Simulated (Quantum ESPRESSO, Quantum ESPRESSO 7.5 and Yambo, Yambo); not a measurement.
# Quasiparticle gap of BaS (Fm-3m) in Yambo

Wanted: ground state, empty states, screening and self-energy for BaS (Fm-3m).

Program: Quantum ESPRESSO 7.5 and Yambo 5.3.0. Level of theory: PBE and many-body steps on it, plane waves. Results are calculated unless marked as measured.

**1. Set-up**

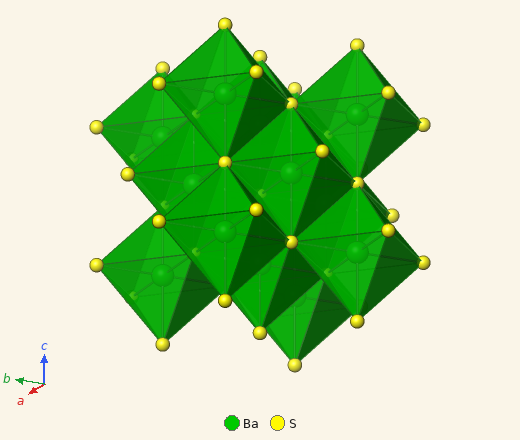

Start, viewed from a free direction; barium green, sulfur yellow. This picture shows the conventional cell, with its axes. Some periodic images of atoms are drawn too.

Coordinates:

```cif
data_structure
_symmetry_space_group_name_H-M 'Fm-3m'
_symmetry_Int_Tables_number 225
_cell_length_a 6.3875
_cell_length_b 6.3875
_cell_length_c 6.3875
_cell_angle_alpha 90.000
_cell_angle_beta 90.000
_cell_angle_gamma 90.000
_cell_volume 260.61
loop_
_atom_site_label
_atom_site_type_symbol
_atom_site_symmetry_multiplicity
_atom_site_Wyckoff_symbol
_atom_site_fract_x
_atom_site_fract_y
_atom_site_fract_z
_atom_site_occupancy
Ba1 Ba 4 a 0.00000 0.00000 0.00000 1
S1 S 4 b 0.50000 0.00000 0.00000 1
```

The cell and positions come from the Crystallography Open Database and are kept as given unless a step says otherwise.

**2. Ground state**

This step: Quantum ESPRESSO 7.5; DFT, PBE with spin-orbit coupling, plane waves, norm-conserving pseudopotentials.

The ground-state density comes first.

Input file pw.in:

```
&control
  calculation = 'scf'
  prefix = 'x'
  outdir = 'o'
  pseudo_dir = 'pseudo'
/
&system
  ibrav = 0
  nat = 2
  ntyp = 2
  ecutwfc = 40.0
  nbnd = 26
  force_symmorphic = .true.
  noncolin = .true.
  lspinorb = .true.
/
&electrons
  conv_thr = 1e-10
  electron_maxstep = 80
  mixing_beta = 0.5
/
ATOMIC_SPECIES
  Ba 137.33 Ba.upf
  S 32.06 S.upf
CELL_PARAMETERS angstrom
  0.0000000000 3.1937500000 3.1937500000
  3.1937500000 0.0000000000 3.1937500000
  3.1937500000 3.1937500000 0.0000000000
ATOMIC_POSITIONS crystal
  Ba 0.0000000000 0.0000000000 0.0000000000
  S 0.5000000000 0.5000000000 0.5000000000
K_POINTS automatic
  6 6 6 0 0 0
```

Run with:

```sh
$ OMP_NUM_THREADS=1 mpirun -n 4 pw.x -nk 4 -in pw.in > pw.out
```

The program printed:

```text
Program PWSCF v.7.5 starts

     This program is part of the open-source Quantum ESPRESSO suite
     for quantum simulation of materials; please cite
         "P. Giannozzi et al., J. Phys.:Condens. Matter 21 395502 (2009);
         "P. Giannozzi et al., J. Phys.:Condens. Matter 29 465901 (2017);
         "P. Giannozzi et al., J. Chem. Phys. 152 154105 (2020);
     in publications or presentations arising from this work. More details at
     Message from routine setup:
     using ibrav=0 with symmetry is DISCOURAGED, use correct ibrav instead

     G-vector sticks info

     bravais-lattice index     =            0
     lattice parameter (alat)  =       8.5352  a.u.
     unit-cell volume          =     439.6725 (a.u.)^3
     number of atoms/cell      =            2
     number of atomic types    =            2
     number of electrons       =        16.00
     number of Kohn-Sham states=           26
     kinetic-energy cutoff     =      40.0000  Ry
     charge density cutoff     =     160.0000  Ry
     scf convergence threshold =      1.0E-10
     mixing beta               =       0.5000
     number of iterations used =            8  plain     mixing
     Exchange-correlation= PBE
                           (   1   4   3   4   0   0   0)
     Non magnetic calculation with spin-orbit

     celldm(1)=   8.535221  celldm(2)=   0.000000  celldm(3)=   0.000000
     celldm(4)=   0.000000  celldm(5)=   0.000000  celldm(6)=   0.000000

     crystal axes: (cart. coord. in units of alat)
               a(1) = (   0.000000   0.707107   0.707107 )
               a(2) = (   0.707107   0.000000   0.707107 )
               a(3) = (   0.707107   0.707107   0.000000 )

     reciprocal axes: (cart. coord. in units 2 pi/alat)
               b(1) = ( -0.707107  0.707107  0.707107 )
               b(2) = (  0.707107 -0.707107  0.707107 )
               b(3) = (  0.707107  0.707107 -0.707107 )
     Pseudo is Norm-conserving + core correction, Zval = 10.0
     Generated using ONCVPSP code by D. R. Hamann
     Using radial grid of 1958 points, 10 beta functions with:
     Pseudo is Norm-conserving + core correction, Zval =  6.0
     Generated using ONCVPSP code by D. R. Hamann
     Using radial grid of 1146 points, 10 beta functions with:
     Ba               10.00   137.33000     Ba( 1.00)
     S                 6.00    32.06000     S ( 1.00)

     48 Sym. Ops., with inversion, found

   Cartesian axes

     site n.     atom                  positions (alat units)
         1        Ba     tau(   1) = (   0.0000000   0.0000000   0.0000000  )
         2        S      tau(   2) = (   0.7071068   0.7071068   0.7071068  )

     number of k points=    16
                       cart. coord. in units 2pi/alat
        k(    1) = (   0.0000000   0.0000000   0.0000000), wk =   0.0046296
        k(    2) = (   0.1178511   0.1178511  -0.1178511), wk =   0.0370370
        k(    3) = (   0.2357023   0.2357023  -0.2357023), wk =   0.0370370
        k(    4) = (  -0.3535534  -0.3535534   0.3535534), wk =   0.0185185
        k(    5) = (   0.2357023   0.0000000  -0.0000000), wk =   0.0277778
        k(    6) = (   0.3535534   0.1178511  -0.1178511), wk =   0.1111111
        k(    7) = (  -0.2357023  -0.4714045   0.4714045), wk =   0.1111111
        k(    8) = (  -0.1178511  -0.3535534   0.3535534), wk =   0.1111111
        k(    9) = (   0.0000000  -0.2357023   0.2357023), wk =   0.0555556
        k(   10) = (   0.4714045   0.0000000  -0.0000000), wk =   0.0277778
     [... 4 further rows ...]
        k(   15) = (  -0.1178511  -0.3535534   0.5892557), wk =   0.1111111
        k(   16) = (  -0.7071068   0.2357023   0.0000000), wk =   0.0555556

     Dense  grid:    15065 G-vectors     FFT dimensions: (  36,  36,  36)

     Initial potential from superposition of free atoms

     starting charge      15.9834, renormalised to      16.0000
     Starting wfcs are   18 randomized atomic wfcs +    8 random wfcs

     per-process dynamical memory:    29.7 Mb

     Self-consistent Calculation

     iteration #  1     ecut=    40.00 Ry     beta= 0.50

     Threshold (ethr) on eigenvalues was too large:
     Diagonalizing with lowered threshold

     total energy              =     -78.55575007 Ry
     estimated scf accuracy    <       0.13303706 Ry

     iteration #  2     ecut=    40.00 Ry     beta= 0.50

     total energy              =     -78.58802286 Ry
     estimated scf accuracy    <       0.01413612 Ry

     iteration #  3     ecut=    40.00 Ry     beta= 0.50

     total energy              =     -78.59098878 Ry
     estimated scf accuracy    <       0.00181933 Ry

     iteration #  4     ecut=    40.00 Ry     beta= 0.50

     total energy              =     -78.59110927 Ry
     estimated scf accuracy    <       0.00006966 Ry

     iteration #  5     ecut=    40.00 Ry     beta= 0.50

     total energy              =     -78.59113031 Ry
     estimated scf accuracy    <       0.00000284 Ry

     iteration #  6     ecut=    40.00 Ry     beta= 0.50

     total energy              =     -78.59113117 Ry
     estimated scf accuracy    <       0.00000014 Ry

     iteration #  7     ecut=    40.00 Ry     beta= 0.50

     total energy              =     -78.59113125 Ry
     estimated scf accuracy    <       0.00000010 Ry

     iteration #  8     ecut=    40.00 Ry     beta= 0.50

     total energy              =     -78.59113126 Ry
     estimated scf accuracy    <          1.8E-09 Ry

     iteration #  9     ecut=    40.00 Ry     beta= 0.50

     total energy              =     -78.59113126 Ry
     estimated scf accuracy    <          6.2E-10 Ry

     iteration # 10     ecut=    40.00 Ry     beta= 0.50

     End of self-consistent calculation

          k = 0.0000 0.0000 0.0000 (  1893 PWs)   bands (ev):

   -20.1134 -20.1134  -6.6152  -6.6152  -4.5575  -4.5575  -4.5575  -4.5575
    -4.4361  -4.4361   5.8017   5.8017   5.9427   5.9427   5.9427   5.9427
     9.5251   9.5251   9.7797   9.7797   9.7797   9.7797   9.8464   9.8464
    10.7335  10.7335

          k = 0.1179 0.1179-0.1179 (  1877 PWs)   bands (ev):

   -20.1022 -20.1022  -6.7029  -6.7029  -5.0641  -5.0641  -4.5678  -4.5678
    -3.8292  -3.8292   5.2483   5.2483   5.5354   5.5354   5.5987   5.5987
     9.8297   9.8297  10.1886  10.1886  10.2258  10.2258  10.4941  10.4941
    11.4892  11.4892

          k = 0.2357 0.2357-0.2357 (  1886 PWs)   bands (ev):

   -20.0798 -20.0798  -6.8885  -6.8885  -5.3835  -5.3835  -4.5880  -4.5880
    -3.2949  -3.2949   4.3555   4.3555   5.0285   5.0285   5.0706   5.0706
    10.3713  10.3713  11.2692  11.2692  11.3044  11.3044  11.9420  11.9420
    13.2127  13.2129

          k =-0.3536-0.3536 0.3536 (  1892 PWs)   bands (ev):

     [... further k-points ...]

     highest occupied, lowest unoccupied level (ev):     5.9427    8.0420

!    total energy              =     -78.59113126 Ry
     estimated scf accuracy    <          1.3E-12 Ry

     The total energy is the sum of the following terms:
     one-electron contribution =      -5.47458138 Ry
     hartree contribution      =       9.20007205 Ry
     xc contribution           =     -19.82531351 Ry
     ewald contribution        =     -62.49130842 Ry

     convergence has been achieved in  10 iterations

     XML data file, charge density, pseudopotentials, collected wavefunctions

=------------------------------------------------------------------------------=
   JOB DONE.
=------------------------------------------------------------------------------=
```

Wall time 10 s (4 MPI ranks of Arm Neoverse V1, shared host); peak memory 0.3 GiB.

Numbers from this step:

```yaml
total_energy: -1069.2868 eV
gap: 2.099 eV
k_of_the_valence_top: 0, 0, 0
k_of_the_conduction_bottom: 0, -0.5, -0.5
least_direct_gap: 2.189 eV
```

The gap is indirect, with the least direct gap 0.09 eV higher.

**3. Bands along the symmetry lines**

The cheap functional maps the bands first; the places of the edges decide which points the dearer methods must see.

Input file pw.in:

```
&control
  calculation = 'bands'
  prefix = 'x'
  outdir = 'o'
  pseudo_dir = 'pseudo'
/
&system
  ibrav = 0
  nat = 2
  ntyp = 2
  ecutwfc = 40.0
  nbnd = 28
  force_symmorphic = .true.
  noncolin = .true.
  lspinorb = .true.
/
&electrons
  conv_thr = 1e-9
  electron_maxstep = 80
  diago_full_acc = .true.
  diago_thr_init = 5e-6
/
ATOMIC_SPECIES
  Ba 137.33 Ba.upf
  S 32.06 S.upf
CELL_PARAMETERS angstrom
  0.0000000000 3.1937500000 3.1937500000
  3.1937500000 0.0000000000 3.1937500000
  3.1937500000 3.1937500000 0.0000000000
ATOMIC_POSITIONS crystal
  Ba 0.0000000000 0.0000000000 0.0000000000
  S 0.5000000000 0.5000000000 0.5000000000
K_POINTS crystal
  50
  0.00000000 0.00000000 0.00000000 1
  0.06250000 0.00000000 0.06250000 1
  0.12500000 0.00000000 0.12500000 1
  0.18750000 0.00000000 0.18750000 1
  0.25000000 0.00000000 0.25000000 1
  0.31250000 0.00000000 0.31250000 1
  0.37500000 0.00000000 0.37500000 1
  0.43750000 0.00000000 0.43750000 1
  0.50000000 0.00000000 0.50000000 1
  0.51562500 0.03125000 0.51562500 1
  0.53125000 0.06250000 0.53125000 1
  0.54687500 0.09375000 0.54687500 1
  0.56250000 0.12500000 0.56250000 1
  0.57812500 0.15625000 0.57812500 1
  0.59375000 0.18750000 0.59375000 1
  0.60937500 0.21875000 0.60937500 1
  0.62500000 0.25000000 0.62500000 1
  0.37500000 0.37500000 0.75000000 1
  0.32812500 0.32812500 0.65625000 1
  0.28125000 0.28125000 0.56250000 1
  0.23437500 0.23437500 0.46875000 1
  0.18750000 0.18750000 0.37500000 1
  0.14062500 0.14062500 0.28125000 1
  0.09375000 0.09375000 0.18750000 1
  0.04687500 0.04687500 0.09375000 1
  0.00000000 0.00000000 0.00000000 1
  0.06250000 0.06250000 0.06250000 1
  0.12500000 0.12500000 0.12500000 1
  0.18750000 0.18750000 0.18750000 1
  0.25000000 0.25000000 0.25000000 1
  0.31250000 0.31250000 0.31250000 1
  0.37500000 0.37500000 0.37500000 1
  0.43750000 0.43750000 0.43750000 1
  0.50000000 0.50000000 0.50000000 1
  0.50000000 0.46875000 0.53125000 1
  0.50000000 0.43750000 0.56250000 1
  0.50000000 0.40625000 0.59375000 1
  0.50000000 0.37500000 0.62500000 1
  0.50000000 0.34375000 0.65625000 1
  0.50000000 0.31250000 0.68750000 1
  0.50000000 0.28125000 0.71875000 1
  0.50000000 0.25000000 0.75000000 1
  0.50000000 0.21875000 0.71875000 1
  0.50000000 0.18750000 0.68750000 1
  0.50000000 0.15625000 0.65625000 1
  0.50000000 0.12500000 0.62500000 1
  0.50000000 0.09375000 0.59375000 1
  0.50000000 0.06250000 0.56250000 1
  0.50000000 0.03125000 0.53125000 1
  0.50000000 0.00000000 0.50000000 1
```

The program printed:

```text
[banner, memory and clock lines left out]
Program PWSCF v.7.5 starts

     Atomic positions and unit cell read from directory:
     o/x.save/

     Message from routine setup:
     using ibrav=0 with symmetry is DISCOURAGED, use correct ibrav instead

     G-vector sticks info

     bravais-lattice index     =            0
     lattice parameter (alat)  =       8.5352  a.u.
     unit-cell volume          =     439.6725 (a.u.)^3
     number of atoms/cell      =            2
     number of atomic types    =            2
     number of electrons       =        16.00
     number of Kohn-Sham states=           28
     kinetic-energy cutoff     =      40.0000  Ry
     charge density cutoff     =     160.0000  Ry
     Exchange-correlation= PBE
                           (   1   4   3   4   0   0   0)
     Non magnetic calculation with spin-orbit

     celldm(1)=   8.535221  celldm(2)=   0.000000  celldm(3)=   0.000000
     celldm(4)=   0.000000  celldm(5)=   0.000000  celldm(6)=   0.000000

     crystal axes: (cart. coord. in units of alat)
               a(1) = (   0.000000   0.707107   0.707107 )
               a(2) = (   0.707107   0.000000   0.707107 )
               a(3) = (   0.707107   0.707107   0.000000 )

     reciprocal axes: (cart. coord. in units 2 pi/alat)
               b(1) = ( -0.707107  0.707107  0.707107 )
               b(2) = (  0.707107 -0.707107  0.707107 )
               b(3) = (  0.707107  0.707107 -0.707107 )
     Pseudo is Norm-conserving + core correction, Zval = 10.0
     Generated using ONCVPSP code by D. R. Hamann
     Using radial grid of 1958 points, 10 beta functions with:
     Pseudo is Norm-conserving + core correction, Zval =  6.0
     Generated using ONCVPSP code by D. R. Hamann
     Using radial grid of 1146 points, 10 beta functions with:
     Ba               10.00   137.33000     Ba( 1.00)
     S                 6.00    32.06000     S ( 1.00)

     48 Sym. Ops., with inversion, found

   Cartesian axes

     site n.     atom                  positions (alat units)
         1        Ba     tau(   1) = (   0.0000000   0.0000000   0.0000000  )
         2        S      tau(   2) = (   0.7071068   0.7071068   0.7071068  )

     number of k points=    50
                       cart. coord. in units 2pi/alat
        k(    1) = (   0.0000000   0.0000000   0.0000000), wk =   0.0200000
        k(    2) = (   0.0000000   0.0883883   0.0000000), wk =   0.0200000
        k(    3) = (   0.0000000   0.1767767   0.0000000), wk =   0.0200000
[...]
[... 38 further rows ...]
        k(   49) = (   0.0441942   0.7071068   0.0000000), wk =   0.0200000
        k(   50) = (   0.0000000   0.7071068   0.0000000), wk =   0.0200000

     Dense  grid:    15065 G-vectors     FFT dimensions: (  36,  36,  36)

     The potential is recalculated from file :
     o/x.save/charge-density

     Starting wfcs are   18 randomized atomic wfcs +   10 random wfcs

     Band Structure Calculation

     End of band structure calculation

          k = 0.0000 0.0000 0.0000 (  1893 PWs)   bands (ev):

   -20.1134 -20.1134  -6.6152  -6.6152  -4.5575  -4.5575  -4.5575  -4.5575
    -4.4361  -4.4361   5.8017   5.8017   5.9427   5.9427   5.9427   5.9427
     9.5251   9.5251   9.7797   9.7797   9.7797   9.7797   9.8464   9.8464
    10.7335  10.7335  10.7335  10.7335

          k = 0.0000 0.0884 0.0000 (  1881 PWs)   bands (ev):

[...]
10.7675  10.7675  11.0208  11.0208

          k = 0.0000 0.1768 0.0000 (  1884 PWs)   bands (ev):

[...]
10.8678  10.8678  11.8631  11.8631

          k =-0.0000 0.2652 0.0000 (  1876 PWs)   bands (ev):

[...]
k = 0.0000 0.4419-0.0000 (  1876 PWs)   bands (ev):

[...]
k =-0.0000 0.5303 0.0000 (  1872 PWs)   bands (ev):

[...]
k = 0.0000 0.6187-0.0000 (  1888 PWs)   bands (ev):

[...]
k = 0.4640 0.4640-0.0000 (  1876 PWs)   bands (ev):

[...]
k = 0.3315 0.3315-0.0000 (  1877 PWs)   bands (ev):

[...]
k = 0.3094 0.7071-0.0000 (  1880 PWs)   bands (ev):

[...]
k = 0.2210 0.7071-0.0000 (  1868 PWs)   bands (ev):

[...]
k = 0.1768 0.7071-0.0000 (  1872 PWs)   bands (ev):

[...]
k = 0.0442 0.7071 0.0000 (  1872 PWs)   bands (ev):

[...]
13.4453  13.4454  13.5738  13.5738

          k = 0.0000 0.7071 0.0000 (  1868 PWs)   bands (ev):

[...]
-4.3478  -4.3478   5.3759   5.3759   5.7115   5.7115   5.8534   5.8534
     8.0420   8.0420  11.8676  11.8676  11.9548  11.9548  13.3752  13.3753
    13.4875  13.4875  13.5873  13.5873

     XML data file, pseudopotentials, collected wavefunctions
```

It took 11 s on 4 MPI ranks; peak memory 0.24 GiB; 44 s of CPU time.

This step gave:

```yaml
gap: 2.099 eV
k_of_the_valence_top: 0, 0, 0
k_of_the_conduction_bottom: 0.5, 0, 0.5
least_direct_gap: 2.189 eV
```

The gap is 2.099 eV, as in the run before at this level.

Electronic bands along the path, in eV, zero at the top of the highest filled band; v1 is the highest filled band, c1 the lowest empty one:

| point | v4 | v3 | v2 | v1 | c1 | c2 | c3 | c4 |
| --- | --- | --- | --- | --- | --- | --- | --- | --- |
| Γ | 0.00 | 0.00 | 0.00 | 0.00 | 3.58 | 3.58 | 3.84 | 3.84 |
| X | -0.23 | -0.23 | -0.09 | -0.09 | 2.10 | 2.10 | 5.92 | 5.92 |
| U | -0.64 | -0.64 | -0.54 | -0.54 | 3.27 | 3.27 | 5.92 | 5.92 |
| jump to K | -0.64 | -0.64 | -0.54 | -0.54 | 3.27 | 3.27 | 5.92 | 5.92 |
| Γ | 0.00 | 0.00 | 0.00 | 0.00 | 3.58 | 3.58 | 3.84 | 3.84 |
| L | -1.12 | -1.12 | -1.09 | -1.09 | 5.53 | 5.53 | 5.61 | 5.61 |
| W | -0.58 | -0.58 | -0.44 | -0.44 | 4.24 | 4.24 | 4.27 | 4.27 |
| X | -0.23 | -0.23 | -0.09 | -0.09 | 2.10 | 2.10 | 5.92 | 5.92 |

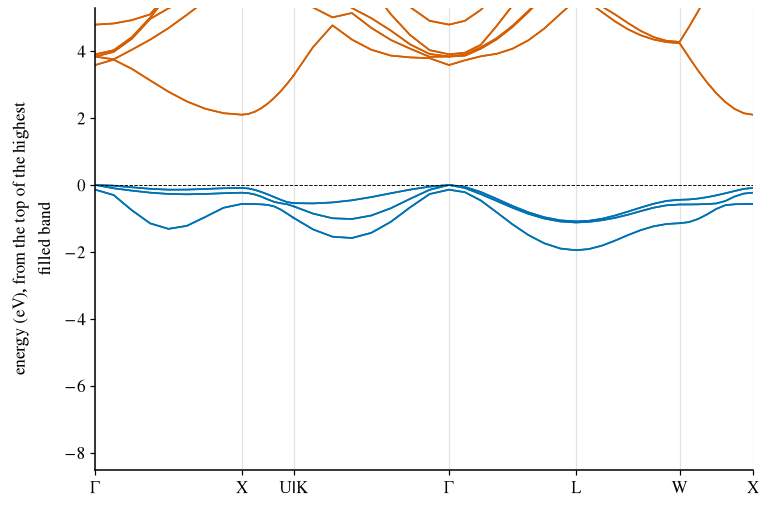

Electronic bands along the path; lines of filled and empty bands in two colours.

[end of part 1 of 3]

[Paths, hosts, dates, memory and timing lines, banners, echoed tables and standing remarks are left out of the program output.]

[Logs are printed without paths, hosts, clocks, repeated set-up lines and the standing remarks that a program may print on its own settings, such as how far it seeks lower states.]

[Runs of the session that timed out or met a known fault of the program may be left out.]

[Hosts, paths, dates, database ids (printed as entryN), source tags and the programs' standing remarks are cut or masked in the printed files.]
